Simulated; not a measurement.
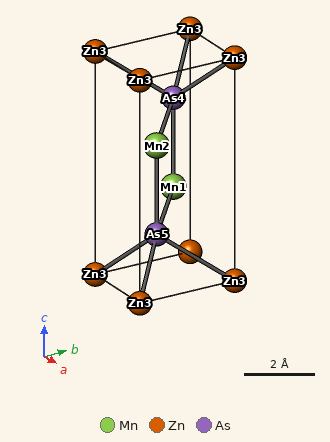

**Figure 1.** The input geometry (ball-and-stick view of the cell of the calculation, seen slightly off an axis; atoms are numbered from 1 in the order of the input).

Mn2ZnAs2: single-point calculation

The run: single-point calculation of Mn2ZnAs2 (P-3m1, 5 atoms in the cell). Method and program: DFT PBE, scalar-relativistic, plane waves, PAW, spin-polarised.

The structure derives from an entry of the Crystallography Open Database. Figures and captions count atoms from 1; the log counts them from 0 in places.

## Input file
```yaml
crystal:
  lattice:
    - [4.0990008097, 0.0, 0.0]
    - [-2.0495004048, 3.5498388313, 0.0]
    - [0.0, 0.0, 6.572]
  atoms:
    - { symbol: Mn, position: [0.3333333333, 0.6666666667, 0.36944], spin: 4.0 }
    - { symbol: Mn, position: [0.6666666667, 0.3333333333, 0.63056], spin: 4.0 }
    - { symbol: Zn, position: [0.0, 0.0, 0.0] }
    - { symbol: As, position: [0.3333333333, 0.6666666667, 0.76793] }
    - { symbol: As, position: [0.6666666667, 0.3333333333, 0.23207] }
basis:
  ecutwfc: 420
kpoints:
  mp_grid: { grid: [6, 6, 4] }
hamiltonian:
  xc: pbe
scf:
  occupations: { method: gaussian, width: 0.1 }
output:
  forces: true
  stress: true
  eigenvalues: true
  populations: true
magnetization:
  spin_polarized: true
```

Launched with:
```bash
dft run input.yaml --threads 1 --pin off --max-ram 2560MiB --backend cpu --events-out ev --progress --plain --runs-dir out
```

## What the program printed
```
Engine: dft, aarch64-unknown-linux-gnu
Pseudopotentials: kind: paw
Pseudopotential: Mn, paw, valence charge 15, recommended cutoff 420 eV (normal), Mn.paw
Pseudopotential: Zn, paw, valence charge 12, recommended cutoff 420 eV (normal), Zn.paw
Pseudopotential: As, paw, valence charge 15, recommended cutoff 420 eV (normal), As.paw
Functional definition: PBE
  parameter kappa = 0.804
  parameter beta = 0.06672455060314922
  exchange = pbe_x(kappa = kappa, mu = beta*pi^2/3)
  correlation = pbe_c(beta = beta)
Crystal: 5 atoms, lattice volume = 95.628 Å³
Basis set: ecut = 420 eV, 1809 PW (Γ), exchange–correlation on 60×60×90 points (8 copies of the dense FFT grid, shifted against one another)
Bands: 48, of which v1, the nominal top of the filled ones, is band 36 counted from 1 (35 counted from 0)
Symmetry: 12 space group operations
Space group: P-3m1 (ITA 164), of the structure as read, at distance tolerance 4.6e-5 Å
Magnetic group: BNS 164.85 (UNI 1315), of the structure as read, at distance tolerance 4.6e-5 Å
k-points: 24 of 144
Non-local potential: Mn, projectors of the file, l = 0: 3, l = 1: 2, l = 2: 3, l = 3: 1
Non-local potential: Zn, projectors of the file, l = 0: 2, l = 1: 2, l = 2: 3, l = 3: 1
Non-local potential: As, projectors of the file, l = 0: 2, l = 1: 2, l = 2: 3, l = 3: 1
PAW form: soft (Blöchl's): semilocal exchange-correlation on the pseudo side does not see the compensation charge
PAW one-centre angular grid: Mn, 590 points (default); XC on 64 Gauss nodes
PAW one-centre angular grid: Zn, 590 points (default); XC on 64 Gauss nodes
PAW one-centre angular grid: As, 590 points (default); XC on 64 Gauss nodes
Initial density: superposition of atomic densities (chi_scale 0.1, normalization cell)
Starting moments: Σ|m| = 8 μB on 2 of 5 sites
Initial wavefunctions: pseudopotential atomic-orbital guess
Functional: x = pbe(κ = 0.804, μ = 0.2195149727645171), c = pbe(β = 0.06672455060314922)
SCF iter   1: F=—  HF=-20827.751094 eV  |F-HF|=—  |Δ(HF+E_count)|=         —  Δρ=1.94e-2 (↑1.76e-2 ↓1.94e-2)  dr2=3.15e0  dr2_m=4.66e-2  M=7.930 μB ∫|m|=8.126 μB  β_m=0.30  ethr=3.10e-3  ⟨swp⟩=6.0  Hψ=7751  notcnv=0  defer=5
Mixer restart at iter 1: flushing history
preconditioner: auto → Kerker (q_TF=auto, 2.602 Å⁻¹)  [metal: Δε(μ)=0.027 eV  Ē_g=7.957 eV  σ=0.100 eV  W_gap=0.15  n_scr=22 (ndim 8)  ℏωp=22.8 eV  f_vac=0.000  D(μ)=5.15/eV (n_scr^D=42)]
spin=Collinear: Kerker preconditioning applied to the charge; magnetization (m = ρ↑ − ρ↓) channel mixes plain (no charge-response kernel on spin).
SCF iter   2: F=—  HF=-20827.979424 eV  |F-HF|=—  |Δ(HF+E_count)|=   2.28e-1  Δρ=1.61e-2 (↑1.16e-2 ↓1.61e-2)  dr2=2.16e0  dr2_m=1.97e-2  M=7.741 μB ∫|m|=7.995 μB  β_m=0.58  ethr=3.10e-3  ⟨swp⟩=2.0  Hψ=3054  notcnv=0  defer=184
SCF iter   3: F=—  HF=-20828.428753 eV  |F-HF|=—  |Δ(HF+E_count)|=   4.49e-1  Δρ=1.71e-2 (↑1.14e-2 ↓1.71e-2)  dr2=1.09e0  dr2_m=1.17e-1  M=7.086 μB ∫|m|=7.545 μB  β_m=0.61  ethr=3.01e-3  ⟨swp⟩=2.6  Hψ=3477  notcnv=0  defer=189
SCF iter   4: F=—  HF=-20828.250286 eV  |F-HF|=—  |Δ(HF+E_count)|=   1.78e-1  Δρ=9.51e-3 (↑9.51e-3 ↓7.86e-3)  dr2=1.75e-1  dr2_m=4.35e-2  M=6.723 μB ∫|m|=7.328 μB  β_m=0.74  ethr=1.52e-3  ⟨swp⟩=2.6  Hψ=3876  notcnv=0  defer=187
SCF iter   5: F=—  HF=-20828.242710 eV  |F-HF|=—  |Δ(HF+E_count)|=         —  Δρ=3.35e-3 (↑3.35e-3 ↓3.22e-3)  dr2=1.16e-2  dr2_m=8.26e-3  M=6.842 μB ∫|m|=7.420 μB  β_m=0.74  ethr=2.43e-4  ⟨swp⟩=2.1  Hψ=3864  notcnv=0  defer=186
Mixer restart at iter 5: flushing history
SCF iter   6: F=—  HF=-20828.245906 eV  |F-HF|=—  |Δ(HF+E_count)|=   3.20e-3  Δρ=3.94e-3 (↑1.06e-3 ↓3.94e-3)  dr2=1.36e-2  dr2_m=3.88e-3  M=6.929 μB ∫|m|=7.478 μB  β_m=0.87  ethr=1.61e-5  ⟨swp⟩=2.0  Hψ=4079  notcnv=0  defer=186
SCF iter   7: F=—  HF=-20828.255004 eV  |F-HF|=—  |Δ(HF+E_count)|=   9.10e-3  Δρ=4.72e-3 (↑4.72e-3 ↓3.44e-3)  dr2=2.49e-3  dr2_m=1.38e-2  M=7.076 μB ∫|m|=7.593 μB  β_m=0.71  ethr=1.61e-5  ⟨swp⟩=2.0  Hψ=4321  notcnv=0  defer=186
SCF iter   8: F=—  HF=-20828.253912 eV  |F-HF|=—  |Δ(HF+E_count)|=   1.09e-3  Δρ=2.60e-3 (↑2.60e-3 ↓2.43e-3)  dr2=1.92e-3  dr2_m=5.21e-3  M=7.170 μB ∫|m|=7.662 μB  β_m=0.83  ethr=3.45e-6  ⟨swp⟩=2.0  Hψ=3749  notcnv=0  defer=186
SCF iter   9: F=—  HF=-20828.254592 eV  |F-HF|=—  |Δ(HF+E_count)|=   6.80e-4  Δρ=1.44e-3 (↑1.44e-3 ↓9.09e-4)  dr2=1.13e-3  dr2_m=9.19e-4  M=7.288 μB ∫|m|=7.751 μB  β_m=0.76  ethr=2.66e-6  ⟨swp⟩=2.0  Hψ=3682  notcnv=0  defer=184
SCF iter  10: F=—  HF=-20828.253505 eV  |F-HF|=—  |Δ(HF+E_count)|=   1.09e-3  Δρ=2.29e-4 (↑1.16e-4 ↓2.29e-4)  dr2=8.47e-5  dr2_m=9.58e-6  M=7.290 μB ∫|m|=7.752 μB  β_m=0.72  ethr=1.58e-6  ⟨swp⟩=2.0  Hψ=3984  notcnv=0  defer=184
SCF iter  11: F=—  HF=-20828.253521 eV  |F-HF|=—  |Δ(HF+E_count)|=   1.53e-5  Δρ=1.72e-4 (↑1.72e-4 ↓1.31e-4)  dr2=7.63e-5  dr2_m=1.61e-6  M=7.298 μB ∫|m|=7.757 μB  β_m=0.77  ethr=1.18e-7  ⟨swp⟩=2.0  Hψ=3097  notcnv=0  defer=184
SCF iter  12: F=—  HF=-20828.253532 eV  |F-HF|=—  |Δ(HF+E_count)|=   1.15e-5  Δρ=7.60e-5 (↑3.64e-5 ↓7.60e-5)  dr2=1.85e-5  dr2_m=5.03e-7  M=7.307 μB ∫|m|=7.765 μB  β_m=0.88  ethr=1.06e-7  ⟨swp⟩=2.0  Hψ=3061  notcnv=0  defer=184
SCF iter  13: F=—  HF=-20828.253531 eV  |F-HF|=—  |Δ(HF+E_count)|=   1.31e-6  Δρ=4.21e-5 (↑3.31e-5 ↓4.21e-5)  dr2=6.20e-7  dr2_m=1.12e-6  M=7.312 μB ∫|m|=7.768 μB  β_m=0.94  ethr=2.57e-8  ⟨swp⟩=2.0  Hψ=2846  notcnv=0  defer=184
SCF iter  14: F=—  HF=-20828.253531 eV  |F-HF|=—  |Δ(HF+E_count)|=   1.93e-7  Δρ=1.63e-5 (↑1.13e-5 ↓1.63e-5)  dr2=9.23e-8  dr2_m=1.62e-7  M=7.309 μB ∫|m|=7.766 μB  β_m=0.97  ethr=8.61e-10  ⟨swp⟩=2.0  Hψ=4060  notcnv=0  defer=184
SCF iter  15: F=—  HF=-20828.253531 eV  |F-HF|=—  |Δ(HF+E_count)|=   2.60e-8  Δρ=7.81e-6 (↑5.81e-6 ↓7.81e-6)  dr2=2.20e-8  dr2_m=3.90e-8  M=7.309 μB ∫|m|=7.766 μB  β_m=0.99  ethr=1.28e-10  ⟨swp⟩=2.0  Hψ=2788  notcnv=0  defer=184
SCF iter  16: F=-20828.253531 eV  HF=-20828.253531 eV  |F-HF|=2.23e-8  |Δ(HF+E_count)|=   1.35e-8  Δρ=3.65e-6 (↑9.90e-7 ↓3.65e-6)  dr2=2.47e-8  dr2_m=2.20e-9  M=7.310 μB ∫|m|=7.766 μB  ethr=3.06e-11  ⟨swp⟩=8.0  Hψ=9317  notcnv=0
SCF 1 converged in 16 iterations: F = -20828.253531 eV  dr2 = 2.47e-8
  greatest PAW one-centre occupation: 1.002 electrons in one spin orbital (limit 2), on the Mn atom at site 1 (counted from 0), in its partial waves of l = 1
```

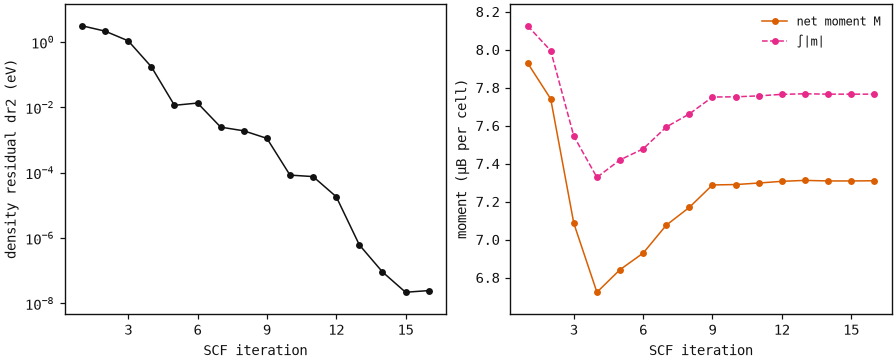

**Figure 2.** Convergence of the self-consistent field: density residual dr2 and magnetic moment against the SCF iteration. The residual falls almost steadily, with no more than small rises. The net moment goes from 7.9 to 7.3 μB per cell.

```
WARN: an SCF from antiferromagnetic starting moments (-4.00, 4.00, 0.00, 0.00, 0.00 Bohr magnetons, atom by atom) was not made, by what the run has read of turns of its moments that order reads lower: the deck asks for what bars it, or types moments that do (magnetization.spin_polarized, in the input reference, names some of the keys), or the run goes by scf.lower_state_search: light, the default, which as a rule tries one only behind a close that has lost an order of both signs, or on which an open d or half-filled 4f shell of a PAW file has lost a moment that was set nearer to Hund's than to what is left; or, under a Hubbard U, one that names an f shell that the input leaves bare beside given moments, or a larger moment for a shell of low spin that is given one. standard, with a start from the atoms, tries one behind each close (in a relaxation, ahead of its steps or at their end). To set out from that order, type those moments (crystal.atoms[].spin; where shells were raised to Hund's moment, beside crystal.symmetry.detect: false) under scf.lower_state_search: light. The bands of the close that named these starting moments, or of the one ahead of a search that led to it (under cold or Methfessel-Paxton smearing those of the Gaussian ahead of it) read a cost of -563.87 meV for the turn to them, carried on from a small turn (-563.87 by the pairs of d shells alone)
SCF converged after 16 iterations
Magnetization: 7.3098 μB (39.6549 up, 32.3451 down)
Absolute magnetization: 7.7691 μB (∫|ρ↑−ρ↓|, with the PAW one-centre terms)
Spin contamination: 0.2878 ħ² per cell (⟨S²⟩ above its minimum at these occupations)
Per-site moments (μB) at R_I (Å): [(3.430831457454853, 1.044826144122498), (3.4308314574548535, 1.044826144122498), (0.0454012164967483, 1.161370868135909), (-0.07561245209955744, 1.044826144122498), (-0.0756124520995575, 1.044826144122498)]
Free energy (F): -20828.253531 eV
Harris-Foulkes:  -20828.253531 eV  (|F-HF|=2.23e-8)
Internal energy: -20828.218797 eV  (E = F + TS)
E sigma→0 (E₀):  -20828.236164 eV
Entropy (-TS):   -0.034734 eV (-6.947 meV/atom)
Fermi energy:    10.717505 eV
--- Per-component energies (eV) ---
  E_band       = -1008.750916
  E_kinetic    = 938.670046
  E_local      = -9547.620607  (includes V_loc(G=0)·N_el)
  E_nonlocal   = -228.743259
  E_hartree    = 4435.294431
  E_xc         = -517.619100
  E_vxc        = -494.296573  (∫ρ·V_xc dr)
  E_paw        = -8109.075473  (= ΣΔE_a)
  E_vpaw       = -547.359701  (= ΣTr[D̂ρ^β])
  E_aug_tail   = -0.000356  (compensation charges beyond the density's cutoff)
  E_ewald      = -7799.124478
  E_smearing   = -0.034734  (= −TS)
  E_closure    = -0.000000  (closes the sum)
  Σ components = -20828.253531   (vs F -20828.253531, Δ=0.00e0)
--- Forces (eV/Å), atoms counted from 1 ---
  atom   1  Mn    -0.00000000     0.00000000     0.32019559
  atom   2  Mn     0.00000000    -0.00000000    -0.32019559
  atom   3  Zn    -0.00000000    -0.00000000     0.00000000
  atom   4  As     0.00000000     0.00000000    -0.54488162
  atom   5  As    -0.00000000    -0.00000000     0.54488162
  max |Σ_I F_I| component: 4.34e-18 eV/Å
--- Stress (GPa, compression-positive) ---
       -3.075344       0.000000       0.000000
        0.000000      -3.075344       0.000000
        0.000000       0.000000      -4.577434
  P = ⅓ Tr σ = -3.5760 GPa (-35.760 kbar)
--- Band table (eV; the first three rows and the last of 48) ---
  k-point 0 ↑: bands = ["-70.3297", "-70.3208", "-39.1393", "-39.1393", "-39.1110", "-39.1110", "-39.0147", "-38.9854", "-24.8130", "-24.8124", "-24.8122", "-24.8122", "-24.8120", "-24.8120", "-24.8020", "-24.8020", "-24.8011", "-24.8011", "-1.6435", "-0.2982", "3.3538", "3.3588", "3.3588", "3.4716", "3.4716", "4.9241", "6.8878", "6.8878", "7.1953", "7.2273", "7.2273", "8.1279", "8.1279", "8.7263", "8.8463", "8.8463", "11.1112", "11.4784", "11.4784", "11.8172", "11.8172", "11.8172", "13.1287", "15.2938", "15.2938", "16.2038", "16.8814", "16.8814"]
  k-point 1 ↑: bands = ["-70.3297", "-70.3208", "-39.1393", "-39.1393", "-39.1110", "-39.1110", "-39.0147", "-38.9854", "-24.8130", "-24.8124", "-24.8122", "-24.8122", "-24.8121", "-24.8121", "-24.8020", "-24.8020", "-24.8011", "-24.8011", "-1.5006", "-0.5403", "3.3577", "3.3577", "3.3799", "3.4718", "3.4718", "5.1759", "6.8982", "6.8982", "7.1913", "7.1913", "7.1987", "8.1520", "8.1520", "8.7020", "8.8606", "8.8606", "10.3773", "11.5052", "11.5052", "11.8914", "11.8914", "12.5768", "13.0178", "14.7496", "14.7496", "16.0635", "16.6434", "17.0132"]
  k-point 2 ↑: bands = ["-70.3297", "-70.3208", "-39.1393", "-39.1393", "-39.1110", "-39.1110", "-39.0147", "-38.9854", "-24.8130", "-24.8124", "-24.8121", "-24.8121", "-24.8121", "-24.8121", "-24.8020", "-24.8020", "-24.8012", "-24.8012", "-1.2231", "-0.9094", "3.3566", "3.3566", "3.3998", "3.4720", "3.4720", "5.4624", "6.9120", "6.9120", "7.1527", "7.1527", "7.1654", "8.1766", "8.1766", "8.6740", "8.8731", "8.8731", "10.0012", "11.5239", "11.5239", "11.9945", "11.9945", "12.7594", "13.0481", "14.3263", "14.3263", "16.1425", "16.3059", "16.9512"]
  k-point 23 ↓: bands = ["-66.5540", "-66.5540", "-35.4234", "-35.4234", "-35.3934", "-35.3610", "-35.3610", "-35.3492", "-24.8250", "-24.8250", "-24.8250", "-24.8244", "-24.8212", "-24.8212", "-24.8158", "-24.8154", "-24.8154", "-24.8151", "-0.1452", "-0.1452", "3.4468", "3.4468", "3.5131", "3.5296", "3.5296", "5.3263", "6.1437", "6.1437", "6.9242", "9.1598", "9.1598", "10.2285", "10.8586", "11.0352", "11.0352", "11.0861", "12.1264", "12.1264", "12.3064", "12.8258", "12.8258", "14.4544", "15.0599", "15.0599", "16.0871", "18.3937", "18.3937", "18.4190"]
--- Löwdin populations: 5 sites ---
  site symbol       q [e]    m [muB]
     0     Mn     14.3100     3.7151
     1     Mn     14.3100     3.7151
     2     Zn     10.9187     0.0578
     3     As     15.9543    -0.1130
     4     As     15.9543    -0.1130
  spilling = 0.007675 (of n_electrons = 72.000000)
```

## File populations.tsv
```
# site	symbol	l	j	q_up	q_dn
# orbitals = lowdin
# n_electrons = 72.000000
# spilling = 0.007675
0	Mn	0_3S	-	0.999495	0.999575
0	Mn	0_4S	-	0.328295	0.266249
0	Mn	1_3P	-	2.998188	2.997839
0	Mn	2_3D	-	4.686598	1.033801
1	Mn	0_3S	-	0.999495	0.999575
1	Mn	0_4S	-	0.328295	0.266249
1	Mn	1_3P	-	2.998188	2.997839
1	Mn	2_3D	-	4.686598	1.033801
2	Zn	0_4S	-	0.500818	0.442472
2	Zn	2_3D	-	4.987428	4.987950
3	As	0_4S	-	0.918773	0.886726
3	As	1_4P	-	2.002219	2.147590
3	As	2_3D	-	4.999676	4.999342
4	As	0_4S	-	0.918773	0.886726
4	As	1_4P	-	2.002219	2.147590
4	As	2_3D	-	4.999676	4.999342
```

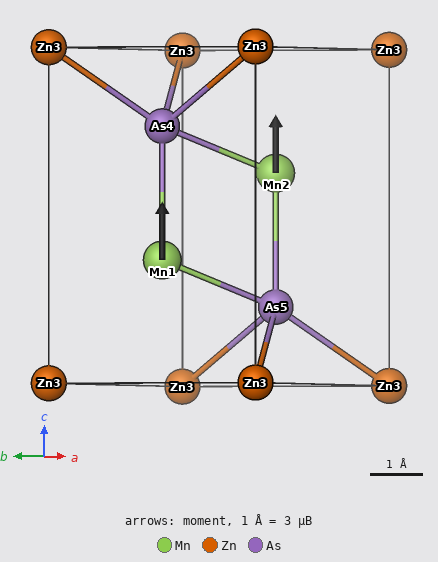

**Figure 3.** Magnetic moments of the sites as black arrows (ball-and-stick view of the cell of the calculation, seen at an oblique angle; atoms are numbered from 1 in the order of the input); small moments hardly show. The run is collinear, so the axis drawn is arbitrary. Site moments: Mn1, Mn2 (3.43 μB); As4, As5 (−0.08 μB). They are counted near the atoms and needn't add up to the moment of the cell.

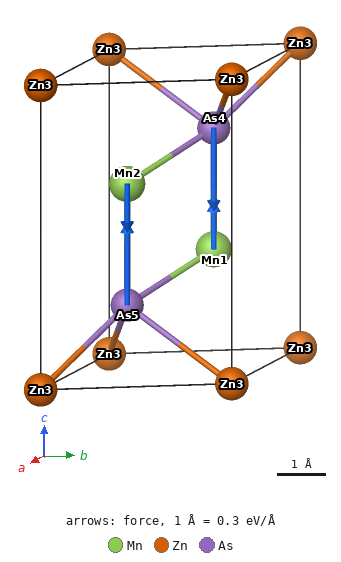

**Figure 4.** Forces on the atoms as blue arrows (ball-and-stick view of the cell of the calculation, seen slightly off an axis; atoms are numbered from 1 in the order of the input). The largest act on As4, As5 (0.54 eV/Å); Mn1, Mn2 (0.32 eV/Å). The geometry is not a stationary point of this energy.

## Summary

- outcome: converged
- space group (tolerance 0.01 Å): P-3m1 (164)
- electrons treated: 72
- free energy: −20828.2535 eV
- Fermi energy: 10.718 eV
- gap on the k-point mesh: none (metallic)
- net moment of the cell: 7.31 μB
- integrated absolute moment: 7.77 μB
- pressure: −3.58 GPa
- largest force (length of the vector): 0.545 eV/Å
- hardware: 1 thread of Arm Neoverse V1, 24 GiB of memory available, shared host
- wall time: 27 s
- peak memory: 0.51 GiB

## Remarks

The electronic state found may not be the lowest one. The program warns: another magnetic order may lie lower.
